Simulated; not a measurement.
Single-point calculation of CH5GaOS

- system: CH5GaOS
- method: UKS B2GP-PLYP/6-31G

Some settings of this run were made unusual or wrong on purpose. The geometry comes from this level: PBE0-D4/def2-TZVP.

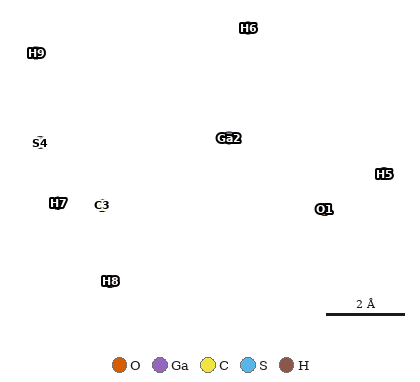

Fig. 1: The input geometry (stick view, seen on its broad side; atoms are numbered from 1 in the order of the input). Sticks are drawn by distance; a stretched bond gets none, so the picture shows separate pieces.

**Input**
```yaml
crystal:
  periodic: [false, false, false]
  atoms:
    - {symbol: O, position_ang: [-0.491000, 1.336657, -4.024479]}
    - {symbol: Ga, position_ang: [0.364433, 1.473082, -0.754273]}
    - {symbol: C, position_ang: [0.964235, -1.845772, 0.767347]}
    - {symbol: S, position_ang: [-1.984265, -2.170020, 2.536746]}
    - {symbol: H, position_ang: [-1.051801, 2.915899, -4.713333]}
    - {symbol: H, position_ang: [0.293483, 4.050650, 0.689195]}
    - {symbol: H, position_ang: [2.593762, -2.157802, 1.980005]}
    - {symbol: H, position_ang: [0.898329, -3.316694, -0.673967]}
    - {symbol: H, position_ang: [-1.587175, -0.286020, 4.192760]}
basis:
  gaussian: {orbitals: 6-31G}
magnetization: {spin_polarized: true, initial_magnetization: 0}
hamiltonian: {xc: {name: B2GP-PLYP}}
```

Launched with:
```bash
dft run in.yaml --threads 4 --pin off --events-out ev --progress --plain --max-ram 10444MiB
```

**Output**
```
Functional definition: B2GP-PLYP
  name "B2GP-PLYP"
  cite "Karton, Tarnopolsky, Lamère, Schatz & Martin, J. Phys. Chem. A 112, 12868 (2008) doi:10.1021/jp801805p"
  cite "Becke, Phys. Rev. A 38, 3098 (1988) doi:10.1103/PhysRevA.38.3098"
  cite "Lee, Yang & Parr, Phys. Rev. B 37, 785 (1988) doi:10.1103/PhysRevB.37.785"
  parameter a = 0.65
  parameter c = 0.36
  exchange = (1 - a)*b88_x + a*exact_x
  correlation = (1 - c)*lyp_c + c*(mp2_os + mp2_ss)
760 factors; integrals over basis functions are off by at most 4.4e-4 eV
mean field evaluation 1: about -66283.0365 eV, gradient 5.2e1 eV
mean field evaluation 2: about -66283.0492 eV, gradient 5.2e1 eV
mean field evaluation 4: about -66289.3741 eV, gradient 3.1e1 eV
mean field evaluation 8: about -66289.3741 eV, gradient 3.1e1 eV
mean field evaluation 16: about -66307.2281 eV, gradient 4.5e-2 eV
mean field evaluation 32: about -66315.5252 eV, gradient 4.4e-3 eV
mean field evaluation 64: about -66314.2579 eV, gradient 3.8e-1 eV
mean field evaluation 96: about -66315.5955 eV, gradient 1.4e-1 eV
mean field evaluation 128: about -66315.6256 eV, gradient 9.3e-4 eV
mean field evaluation 160: about -66309.4847 eV, gradient 9.9e0 eV
mean field evaluation 192: about -66315.6240 eV, gradient 2.3e-1 eV
mean field evaluation 224: about -66255.0823 eV, gradient 5.6e1 eV
mean field -66315.62560217 eV, -2437.0542905344 hartree, gradient 1.8e-6 eV, S^2 4.653951; 9 other end points of the search recorded, 0 dependent functions left out
16 core orbitals not correlated: weight in the atoms' cores, before any rotation towards them, 1.000 or more for the frozen orbitals, at most 0.000 for the correlated occupied ones
reference -66315.62580595 eV, -2437.0542980229 hartree; 17, 17 occupied and 37, 37 virtual orbitals, 760 factors
second order -10.17492409 eV of doubles, -0.00000000 eV of singles
Total energy: -66319.28877862 eV, -2437.1889097857 hartree
```

**What the run reported**

- outcome: converged
- total energy: −66319.2888 eV
- mean-field energy: −66315.6258 eV
- ⟨S²⟩: 4.654
- SCF solution under orbital rotations: stable
- hardware: 4 threads of AMD EPYC, 15 GiB of memory available, shared host
- wall time: 22 s (CPU time 79 s)
- peak memory: 0.31 GiB

**Diagnosis**

The input was spoiled on purpose: the coordinates are scaled as if typed in the wrong unit. The run converged all the same; its numbers are those of the faulty input and shouldn't be used. ⟨S²⟩ is 4.65 against 0.00 for a pure state: the solution is spin-contaminated.
